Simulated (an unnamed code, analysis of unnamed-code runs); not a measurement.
# The self-interstitial S_i (8-fold void) in MgS (Fm-3m) at charge −1

Aim: the structure, spin and electronic states of S_i (8-fold void) in MgS (Fm-3m) with charge −1. The model is a cell of 54 host atoms with 1 S put in.

Program: the unnamed code. Level of theory: plane-wave PAW DFT, PBEsol; relaxation and single points of a defect supercell at fixed charge in a uniform background. Results are calculated unless marked as measured.

**1. Starting point**

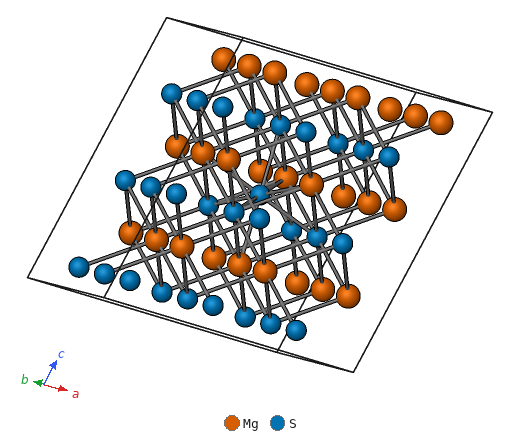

Start, viewed from a free direction; magnesium orange, sulfur blue. Bonds to atoms that aren't drawn are left out.

The cell holds 55 atoms: 27 Mg and 28 S. Its edges and angles: a = 10.992 Å, b = 10.992 Å, c = 10.992 Å, α = 60.0°, β = 60.0°, γ = 60.0°. It derives from MgS (space group Fm-3m). Nearest the centre at fractional (0.250, 0.250, 0.917): S55 at 0.00 Å, Mg25 at 2.24 Å, S2 at 2.24 Å, S12 at 2.24 Å, Mg19 at 2.24 Å, Mg7 at 2.24 Å, S24 at 2.24 Å, Mg29 at 2.24 Å. The cell carries charge −1.

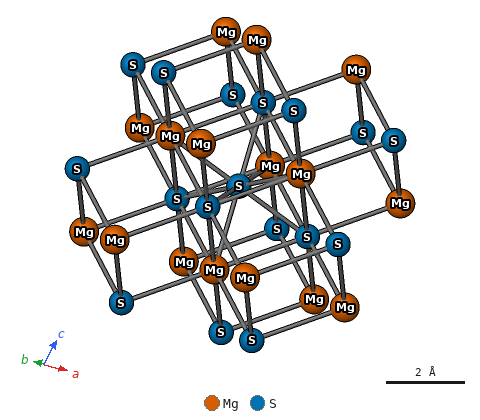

The atoms within 5 Å of the centre.

Structure file:

```xyz
55
Lattice="0.0000 7.7729 7.7729 7.7729 0.0000 7.7729 7.7729 7.7729 0.0000" Properties=species:S:1:pos:R:3 pbc="T T T"
Mg    0.0000    0.0000    0.0000
S     2.5910    2.5910    2.5910
Mg    2.5910    2.5910    0.0000
S     5.1819    5.1819    2.5910
Mg    5.1819    5.1819    0.0000
S     7.7729    7.7729    2.5910
Mg    2.5910    0.0000    2.5910
S     5.1819    2.5910    5.1819
Mg    5.1819    2.5910    2.5910
S     7.7729    5.1819    5.1819
Mg    7.7729    5.1819    2.5910
S    10.3638    7.7729    5.1819
Mg    5.1819    0.0000    5.1819
S     7.7729    2.5910    7.7729
Mg    7.7729    2.5910    5.1819
S    10.3638    5.1819    7.7729
Mg   10.3638    5.1819    5.1819
S    12.9548    7.7729    7.7729
Mg    0.0000    2.5910    2.5910
S     2.5910    5.1819    5.1819
Mg    2.5910    5.1819    2.5910
S     5.1819    7.7729    5.1819
Mg    5.1819    7.7729    2.5910
S     7.7729   10.3638    5.1819
Mg    2.5910    2.5910    5.1819
S     5.1819    5.1819    7.7729
Mg    5.1819    5.1819    5.1819
S     7.7729    7.7729    7.7729
Mg    7.7729    7.7729    5.1819
S    10.3638   10.3638    7.7729
Mg    5.1819    2.5910    7.7729
S     7.7729    5.1819   10.3638
Mg    7.7729    5.1819    7.7729
S    10.3638    7.7729   10.3638
Mg   10.3638    7.7729    7.7729
S    12.9548   10.3638   10.3638
Mg    0.0000    5.1819    5.1819
S     2.5910    7.7729    7.7729
Mg    2.5910    7.7729    5.1819
S     5.1819   10.3638    7.7729
Mg    5.1819   10.3638    5.1819
S     7.7729   12.9548    7.7729
Mg    2.5910    5.1819    7.7729
S     5.1819    7.7729   10.3638
Mg    5.1819    7.7729    7.7729
S     7.7729   10.3638   10.3638
Mg    7.7729   10.3638    7.7729
S    10.3638   12.9548   10.3638
Mg    5.1819    5.1819   10.3638
S     7.7729    7.7729   12.9548
Mg    7.7729    7.7729   10.3638
S    10.3638   10.3638   12.9548
Mg   10.3638   10.3638   10.3638
S    12.9548   12.9548   12.9548
S     9.0683    9.0683    3.8864
```

Known beforehand: the electronic dielectric constant, 5.53, and the static one, 14.81, from a response run on this crystal (DFPT, PBEsol) at that run's own cell.

The cell's shortest repeat is 11.0 Å.

The run is spin-polarised, with the moment locked to 1 μB.

**2. Geometry, PBEsol**

Each atom starts 0.05 Å or so off its site in a random direction: a symmetric start keeps its symmetry, and would miss off-centre moves and Jahn–Teller distortions. Forces are taken at the zone centre alone. The cell holds 1 electron more than the neutral one, with a uniform background that keeps it neutral on the whole. The electron count is odd, so at least one spin is unpaired; this run locks the moment at 1 μB.

qm1_M1.relax_smeared/input.yaml reads:

```yaml
crystal:
  lattice:
    - [0.0, 2.59095128, 2.59095128]
    - [2.59095128, 0.0, 2.59095128]
    - [2.59095128, 2.59095128, 0.0]
  atoms:
    - { symbol: Mg, position: [0.0, 0.0, 0.0] }
    - { symbol: S, position: [0.5, 0.5, 0.5] }
  supercell: [3, 3, 3]
  defects: [{ interstitial: { symbol: S, position: [0.25, 0.25, 0.916667] } }]
total_charge: -1
basis:
  ecutwfc: 420
  xc_grid: 2
hamiltonian:
  xc: pbesol
kpoints:
  mp_grid: { grid: [1, 1, 1] }
magnetization:
  spin_polarized: true
  initial_magnetization: 1
  spin_locking: { lock_magnetization: hard }
scf:
  occupations: { method: fermi_dirac, width: 0.01 }
  max_iter: 80
output:
  forces: true
  charged_corrections: { epsilon: 5.53, static_epsilon: 14.81 }
relax:
  f_tol: 0.01
  max_steps: 80
  random_displacement: { amplitude: 0.05, seed: 8959 }
checkpoint:
  write: "../qm1_M1.relax_smeared.run"
  compress: false
  write_wavefunctions: true
  write_every: 100000
```

Launch:

```sh
$ dft run input.yaml --threads 4 --pin off --max-ram 7536MiB --backend cpu --events-out ev --progress --plain --runs-dir out
```

Numbers of over 12 decimals in the logs are rounded to 6 here.

The log of the run:

```text
[... repeated set-up lines and file paths are left out, and long positions are rounded to six places ...]
Engine: dft, aarch64-unknown-linux-gnu
Pseudopotentials: kind: paw
Pseudopotential: Mg, paw, valence charge 10, recommended cutoff 420 eV (normal), Mg.paw
Pseudopotential: S, paw, valence charge 6, recommended cutoff 420 eV (normal), S.paw
Functional definition: PBEsol
  exchange = pbesol_x
  correlation = pbesol_c
Crystal: 55 atoms, lattice volume = 939.229 Å³
Basis set: ecut = 420 eV, 18197 PW (Γ), exchange–correlation on 150×150×150 points (8 copies of the dense FFT grid, shifted against one another)
Bands: 275, of which v1, the nominal top of the filled ones, is band 220 counted from 1 (219 counted from 0)
Symmetry: 1 space group operations
k-points: 1
Non-local potential: Mg, projectors of the file, l = 0: 3, l = 1: 2, l = 2: 1
Non-local potential: S, projectors of the file, l = 0: 2, l = 1: 2, l = 2: 2
PAW form: soft (Blöchl's): semilocal exchange-correlation on the pseudo side does not see the compensation charge
PAW frozen core: Mg, regenerated for the run's functional, and the local potential with it (the file was generated under x = pbe(κ = 0.804, μ = 0.219515), c = pbe(β = 0.066725))
PAW frozen core: S, regenerated for the run's functional, and the local potential with it (the file was generated under x = pbe(κ = 0.804, μ = 0.219515), c = pbe(β = 0.066725))
PAW one-centre angular grid: Mg, 110 points (default); XC on 64 Gauss nodes
PAW one-centre angular grid: S, 110 points (default); XC on 64 Gauss nodes
Initial density: superposition of atomic densities (chi_scale 0.1, normalization cell, long waves kept (reshape's long-wave potential 0.16 eV rms))
Starting moments: Σ|m| = 1 μB on 55 of 55 sites
Initial wavefunctions: pseudopotential atomic-orbital guess
Functional: x = pbesol(κ = 0.804, μ = 0.123457), c = pbesol(β = 0.046)
iter 1 solved again at ethr=1.96e-3 eV; its pass at ethr=3.10e-3 eV (dr2=8.62e0 eV) is discarded
SCF iter   1: F=—  HF=-76459.291534 eV  |F-HF|=—  |Δ(HF+E_count)|=         —  Δρ=1.79e-2 (↑1.58e-2 ↓1.79e-2)  dr2=8.59e0  dr2_m=7.90e-2  M=1.000 μB ∫|m|=1.016 μB  β_m=0.30  ethr=1.96e-3  ⟨swp⟩=18.0  Hψ=5809  notcnv=0  defer=11
preconditioner: auto → Resta (q_TF=auto, 2.403 Å⁻¹)  ε∞=4.2  [insulator: Δε(μ)=0.201 eV  Ē_g=10.157 eV  σ=0.010 eV  W_gap=1.00  n_scr=228 (ndim 8)  ℏωp=18.1 eV  f_vac=0.000  D(μ)=0.01/eV (n_scr^D=0)  ε∞_Penn≈4.2]
spin=Collinear: Resta preconditioning applied to the charge; magnetization (m = ρ↑ − ρ↓) channel mixes plain (no charge-response kernel on spin).
SCF iter   2: F=—  HF=-76458.445532 eV  |F-HF|=—  |Δ(HF+E_count)|=   8.46e-1  Δρ=1.28e-2 (↑1.14e-2 ↓1.28e-2)  dr2=4.23e0  dr2_m=4.42e-2  M=1.000 μB ∫|m|=1.024 μB  β_m=0.64  ethr=1.96e-3  ⟨swp⟩=2.0  Hψ=648  notcnv=0  defer=50
SCF iter   3: F=—  HF=-76458.316559 eV  |F-HF|=—  |Δ(HF+E_count)|=   1.29e-1  Δρ=1.83e-3 (↑1.82e-3 ↓1.83e-3)  dr2=9.53e-2  dr2_m=8.14e-4  M=1.000 μB ∫|m|=1.091 μB  β_m=0.76  ethr=9.65e-4  ⟨swp⟩=2.5  Hψ=779  notcnv=0  defer=87
SCF iter   4: F=—  HF=-76458.354763 eV  |F-HF|=—  |Δ(HF+E_count)|=   3.82e-2  Δρ=4.00e-4 (↑4.00e-4 ↓3.66e-4)  dr2=8.34e-3  dr2_m=5.61e-5  M=1.000 μB ∫|m|=1.094 μB  β_m=0.75  ethr=2.17e-5  ⟨swp⟩=3.0  Hψ=828  notcnv=0  defer=96
SCF iter   5: F=—  HF=-76458.355587 eV  |F-HF|=—  |Δ(HF+E_count)|=   8.24e-4  Δρ=1.38e-4 (↑1.27e-4 ↓1.38e-4)  dr2=5.13e-4  dr2_m=1.26e-5  M=1.000 μB ∫|m|=1.095 μB  β_m=0.88  ethr=1.90e-6  ⟨swp⟩=2.0  Hψ=724  notcnv=0  defer=96
SCF iter   6: F=—  HF=-76458.355805 eV  |F-HF|=—  |Δ(HF+E_count)|=   2.18e-4  Δρ=2.84e-5 (↑2.57e-5 ↓2.84e-5)  dr2=3.82e-5  dr2_m=3.39e-7  M=1.000 μB ∫|m|=1.095 μB  β_m=0.88  ethr=1.17e-7  ⟨swp⟩=2.0  Hψ=758  notcnv=0  defer=96
SCF iter   7: F=—  HF=-76458.355814 eV  |F-HF|=—  |Δ(HF+E_count)|=   8.61e-6  Δρ=8.71e-6 (↑7.99e-6 ↓8.71e-6)  dr2=5.12e-6  dr2_m=3.45e-8  M=1.000 μB ∫|m|=1.095 μB  β_m=0.89  ethr=8.70e-9  ⟨swp⟩=2.0  Hψ=678  notcnv=0  defer=96
SCF iter   8: F=-76458.355813 eV  HF=-76458.355814 eV  |F-HF|=2.19e-7  |Δ(HF+E_count)|=   8.38e-8  Δρ=2.87e-6 (↑2.65e-6 ↓2.87e-6)  dr2=5.07e-7  dr2_m=5.21e-9  M=1.000 μB ∫|m|=1.095 μB  ethr=5.69e-10  ⟨swp⟩=4.0  Hψ=1349  notcnv=0
SCF 1 converged in 8 iterations: F = -76458.355813 eV  dr2 = 5.07e-7
  greatest PAW one-centre occupation: 1.000 electrons in one spin orbital (limit 2), on the Mg atom at site 28 (counted from 0), in its partial waves of l = 0
relax step   1: F+E_penalty+E_count = -76458.35581344 eV  Δ(F+E_penalty+E_count) = +0.000e0 eV  max|allowed force component| = 3.213e0 eV/Å  Δτ_max = 0.0000 Å  (8 SCF iters, dr2 threshold 2.50e-6 eV, accepted)
[... the SCF cycles and remarks between the steps are left out from here to the last step ...]
relax step   2: F+E_penalty+E_count = -76461.84161291 eV  Δ(F+E_penalty+E_count) = -3.486e0 eV  max|allowed force component| = 2.045e0 eV/Å  Δτ_max = 0.1956 Å  (5 SCF iters, dr2 threshold 1.00e-4 eV, accepted)
relax step   3: F+E_penalty+E_count = -76463.66565404 eV  Δ(F+E_penalty+E_count) = -1.824e0 eV  max|allowed force component| = 7.495e-1 eV/Å  Δτ_max = 0.1971 Å  (5 SCF iters, dr2 threshold 1.00e-4 eV, accepted)
relax step   4: F+E_penalty+E_count = -76464.13854229 eV  Δ(F+E_penalty+E_count) = -4.729e-1 eV  max|allowed force component| = 3.725e-1 eV/Å  Δτ_max = 0.1968 Å  (5 SCF iters, dr2 threshold 7.55e-5 eV, accepted)
relax step   5: F+E_penalty+E_count = -76464.30563513 eV  Δ(F+E_penalty+E_count) = -1.671e-1 eV  max|allowed force component| = 2.082e-1 eV/Å  Δτ_max = 0.2000 Å  (6 SCF iters, dr2 threshold 1.86e-5 eV, accepted)
relax step   6: F+E_penalty+E_count = -76464.40137054 eV  Δ(F+E_penalty+E_count) = -9.574e-2 eV  max|allowed force component| = 2.606e-1 eV/Å  Δτ_max = 0.1995 Å  (6 SCF iters, dr2 threshold 1.07e-5 eV, accepted)
relax step   7: F+E_penalty+E_count = -76464.50341386 eV  Δ(F+E_penalty+E_count) = -1.020e-1 eV  max|allowed force component| = 1.964e-1 eV/Å  Δτ_max = 0.2000 Å  (6 SCF iters, dr2 threshold 2.12e-5 eV, accepted)
relax step   8: F+E_penalty+E_count = -76464.50425364 eV  Δ(F+E_penalty+E_count) = -8.398e-4 eV  max|allowed force component| = 2.756e-1 eV/Å  Δτ_max = 0.1619 Å  (5 SCF iters, dr2 threshold 2.19e-5 eV, accepted)
relax step   9: F+E_penalty+E_count = -76464.51508935 eV  Δ(F+E_penalty+E_count) = -1.084e-2 eV  max|allowed force component| = 4.173e-2 eV/Å  Δτ_max = 0.0824 Å  (5 SCF iters, dr2 threshold 4.31e-5 eV, accepted)
relax step  10: F+E_penalty+E_count = -76464.51600211 eV  Δ(F+E_penalty+E_count) = -9.128e-4 eV  max|allowed force component| = 1.358e-2 eV/Å  Δτ_max = 0.0222 Å  (6 SCF iters, dr2 threshold 1.09e-7 eV, accepted)
SCF iter   1: F=—  HF=-76464.516353 eV  |F-HF|=—  |Δ(HF+E_count)|=         —  Δρ=7.39e-5 (↑5.57e-5 ↓7.39e-5)  dr2=1.41e-4  dr2_m=6.60e-6  M=1.000 μB ∫|m|=1.084 μB  β_m=0.30  ethr=3.05e-7  ⟨swp⟩=5.0  Hψ=1156  notcnv=0  defer=96
SCF iter   2: F=—  HF=-76464.516347 eV  |F-HF|=—  |Δ(HF+E_count)|=   5.31e-6  Δρ=5.37e-5 (↑4.03e-5 ↓5.37e-5)  dr2=6.47e-5  dr2_m=3.72e-6  M=1.000 μB ∫|m|=1.084 μB  β_m=0.63  ethr=3.22e-8  ⟨swp⟩=2.0  Hψ=695  notcnv=0  defer=96
SCF iter   3: F=—  HF=-76464.516219 eV  |F-HF|=—  |Δ(HF+E_count)|=   1.28e-4  Δρ=7.71e-6 (↑7.18e-6 ↓7.71e-6)  dr2=1.81e-6  dr2_m=9.94e-8  M=1.000 μB ∫|m|=1.084 μB  β_m=0.74  ethr=1.47e-8  ⟨swp⟩=2.0  Hψ=694  notcnv=0  defer=96
SCF iter   4: F=—  HF=-76464.516220 eV  |F-HF|=—  |Δ(HF+E_count)|=   1.68e-7  Δρ=1.85e-6 (↑1.74e-6 ↓1.85e-6)  dr2=1.77e-7  dr2_m=3.58e-9  M=1.000 μB ∫|m|=1.084 μB  β_m=0.85  ethr=4.13e-10  ⟨swp⟩=2.0  Hψ=797  notcnv=0  defer=96
SCF iter   5: F=-76464.516220 eV  HF=-76464.516220 eV  |F-HF|=5.25e-9  |Δ(HF+E_count)|=   1.54e-8  Δρ=4.93e-7 (↑4.31e-7 ↓4.93e-7)  dr2=1.31e-8  dr2_m=1.63e-10  M=1.000 μB ∫|m|=1.084 μB  ethr=2.28e-11  ⟨swp⟩=3.5  Hψ=1395  notcnv=0
SCF 11 converged in 5 iterations: F = -76464.516220 eV  dr2 = 1.31e-8
relax step  11: F+E_penalty+E_count = -76464.51621964 eV  Δ(F+E_penalty+E_count) = -2.175e-4 eV  max|allowed force component| = 4.268e-4 eV/Å  Δτ_max = 0.0044 Å  (5 SCF iters, accepted)
NSCF: frozen V_eff on 1 k-points
the band table was solved once a step of the walk had ended and its energy, with any forces and stress, was formed, with the checks that follow a solve (2121 applications of the Hamiltonian). They found nothing against the state; [...]
SCF converged after 5 iterations
Magnetization: 1.0000 μB (220.0000 up, 219.0000 down)
Absolute magnetization: 1.0832 μB (∫|ρ↑−ρ↓|, with the PAW one-centre terms)
Spin contamination: 0.0014 ħ² per cell (⟨S²⟩ above its minimum at these occupations)
Per-site moments (μB) at R_I (Å): [(0.000792969, 1.020022), (0.010817, 1.020110), (0.000793175, 1.020016), [... 52 left out ...]
Free energy (F): -76464.516220 eV
Harris-Foulkes:  -76464.516220 eV  (|F-HF|=5.25e-9)
Internal energy: -76464.516220 eV  (E = F + TS)
E sigma→0 (E₀):  -76464.516220 eV
Fermi energy:    9.795980 (↑ 9.980810, ↓ 8.463164) eV
--- Per-component energies (eV) ---
  E_band       = -8755.730882
  E_kinetic    = 5167.155391
  E_local      = -44810.216655  (includes V_loc(G=0)·N_el)
  E_nonlocal   = 3384.185246
  E_hartree    = 15957.090238
  E_xc         = -3534.462889
  E_vxc        = -3541.314072  (∫ρ·V_xc dr)
  E_paw        = -23955.963166  (= ΣΔE_a)
  E_vpaw       = -869.722033  (= ΣTr[D̂ρ^β])
  E_aug_tail   = -0.000033  (compensation charges beyond the density's cutoff)
  E_ewald      = -28675.628214
  E_core_change = 3.323862  (= ΣΔE_core)
  E_smearing   = -0.000000  (= −TS)
  E_closure    = -0.000000  (closes the sum)
  E_deformation_potential = -13.909375  (in the stress; not in F)
  Σ components = -76464.516220   (vs F -76464.516220, Δ=0.00e0)
--- Forces (eV/Å), atoms counted from 1 ---
  atom   1  Mg    -0.00001638    -0.00010735     0.00028115
  atom   2  S      0.00005207     0.00022312    -0.00001760
  [... 3 atoms left out ...]
  atom   6  S      0.00001110    -0.00003418    -0.00012111
  atom   7  Mg    -0.00021518     0.00019430     0.00014199
  [... 1 atom left out ...]
  atom   9  Mg    -0.00019654     0.00007682     0.00004964
  [... 2 atoms left out ...]
  atom  12  S      0.00006897     0.00004449     0.00042696
  [... 6 atoms left out ...]
  atom  19  Mg     0.00026240    -0.00020336     0.00000274
  [... 4 atoms left out ...]
  atom  24  S      0.00025439    -0.00018743    -0.00012199
  atom  25  Mg     0.00002046    -0.00008652    -0.00007713
  [... 3 atoms left out ...]
  atom  29  Mg     0.00025536    -0.00002022    -0.00012343
  [... 25 atoms left out ...]
  atom  55  S      0.00001696    -0.00029508    -0.00024005
  max |Σ_I F_I| component: 1.16e-5 eV/Å
--- Charged-cell corrections in eV (Makov–Payne, q = -1.000 e, ε = 14.810) ---
  F (periodic)     = -76464.516220  (uncorrected; the corrections below are reported, never added to it)
  E_corr1          = +0.143378  (monopole, q²α_M/2εL)
  F Makov-Payne    = -76464.372842  (F + E_corr1; no measured alignment; for a localised charge, not one spread in a band: unchecked)
  no potential alignment in this run, which stands beside a crystal: run the host's input off dft write-host-input, and read the two finished runs by dft place-levels (neither reads a slab, a wire or a sheet, whose cell leaves a vacuum)
--- Band table (eV) ---
  k-point 0 ↑: bands = ["-67.8502", "-67.8502", "-67.8502", "-67.8501", [... 267 left out ...] "14.3192", "14.3475", "14.3488", "14.3904"]
  k-point 0 ↓: bands = ["-67.8494", "-67.8493", "-67.8493", "-67.8493", [... 267 left out ...] "14.3289", "14.3529", "14.3652", "14.4145"]
--- Relaxed structure (11 steps of the walk, 11 accepted, 0 SCFs on fresh bases) ---
  F+E_penalty+E_count = -76464.51621964 eV   max|allowed force component| = 4.268e-4 eV/Å
  atoms:
    - { symbol: Mg, position: [-0.004614, 0.003491, -0.000915] }
    - { symbol: S, position: [0.151037, 0.165789, 0.183185] }
    [... 3 atoms left out ...]
    - { symbol: S, position: [0.151046, 0.165785, 0.832664] }
    - { symbol: Mg, position: [0.007545, 0.330455, -0.002662] }
    [... 1 atom left out ...]
    - { symbol: Mg, position: [-0.004621, 0.332199, 0.334723] }
    [... 2 atoms left out ...]
    - { symbol: S, position: [0.151037, 0.516298, 0.832672] }
    [... 6 atoms left out ...]
    - { symbol: Mg, position: [0.317399, -0.012704, 0.013990] }
    [... 4 atoms left out ...]
    - { symbol: S, position: [0.620353, 0.126188, 0.793073] }
    - { symbol: Mg, position: [0.317387, 0.347110, 0.013997] }
    [... 3 atoms left out ...]
    - { symbol: Mg, position: [0.317397, 0.347103, 0.654185] }
    [... 25 atoms left out ...]
    - { symbol: S, position: [0.370569, 0.209447, 0.876336] }
```

Wall time 3.1 min (4 threads of Arm Neoverse N1, shared host); peak memory 1.7 GiB; 12 min of CPU time.

Relaxation path:

```csv
step,energy less that of the first step (eV),largest force component (eV/Å)
1,0.0000,3.2135
2,-3.4858,2.0453
3,-5.3098,0.7495
4,-5.7827,0.3725
5,-5.9498,0.2082
6,-6.0456,0.2606
7,-6.1476,0.1964
8,-6.1484,0.2756
9,-6.1593,0.0417
10,-6.1602,0.0136
11,-6.1604,0.0004
```

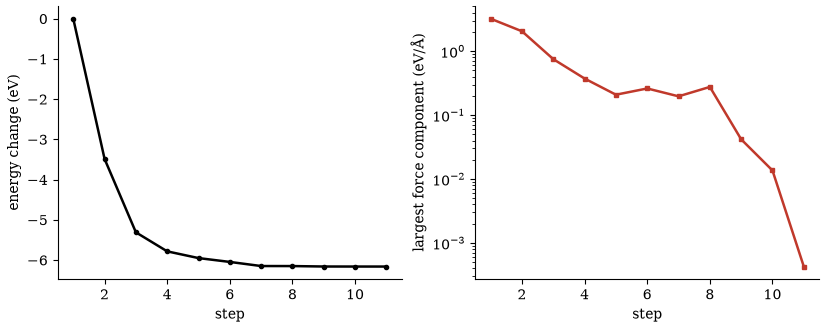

Energy and largest force along the relaxation.

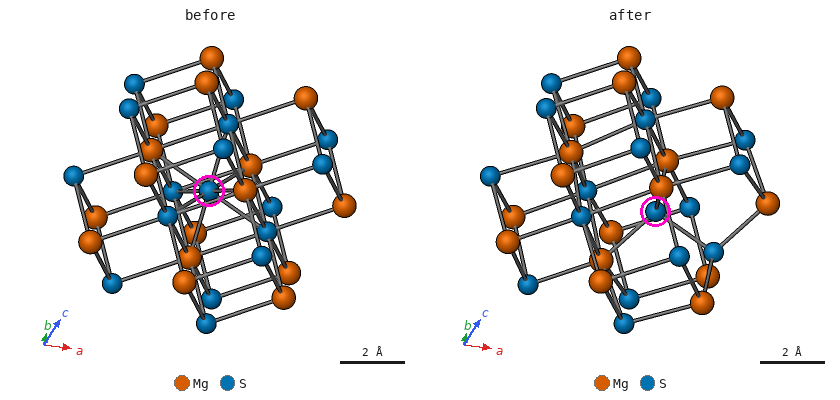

Before and after: the atoms that start within 5 Å of the centre. S55, which moves most, is ringed if it is among them.

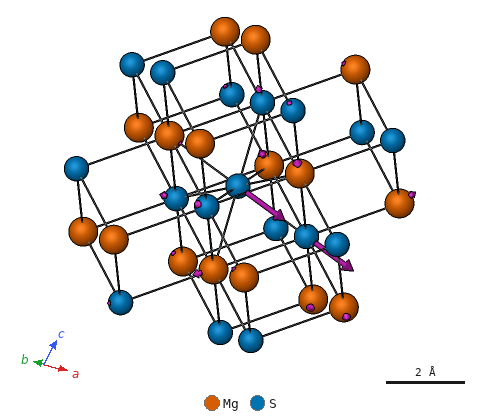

Displacements in the relaxation from the typed sites near the centre, exaggerated, the mean shift taken out; the longest in the cell stands for 1.08 Å.

The atoms that moved most (Å, from the sites as typed, ahead of the random displacement, the mean shift of all atoms taken out):

```csv
atom,dx,dy,dz,length
S55,-0.625,0.625,0.625,1.083
S24,-0.624,0.624,0.624,1.081
Mg25,0.219,-0.014,-0.014,0.220
Mg19,0.014,-0.014,-0.219,0.220
Mg29,0.014,-0.219,-0.014,0.220
Mg37,0.034,0.172,-0.034,0.179
Mg47,0.034,-0.034,0.172,0.179
Mg41,-0.172,-0.034,-0.034,0.179
```

The largest force component ends at 0.0004 eV/Å, within the tolerance of 0.01 eV/Å. The energy fell by 6.16 eV, counted from the randomly displaced start.

Neighbours of S55 at the end:

```csv
atom,distance (Å)
S24,2.242
Mg25,2.333
Mg19,2.333
Mg29,2.333
S2,2.972
S12,2.972
S6,2.972
Mg7,3.258
```

(Part 1 of 2 ends here.)

[Logs are printed without paths, hosts, clocks, repeated set-up lines and the standing remarks that a program may print on its own settings, such as how far it seeks lower states.]

[Hosts, paths, dates, database ids (printed as entryN), source tags and the programs' standing remarks are cut or masked in the printed files.]

[A defect's name tells the site on which it was built; relaxed atoms can leave that site.]

[For some hosts the program warned that the k-mesh of the response run may be too coarse for force constants and the static dielectric constant; such warnings are not shown here.]
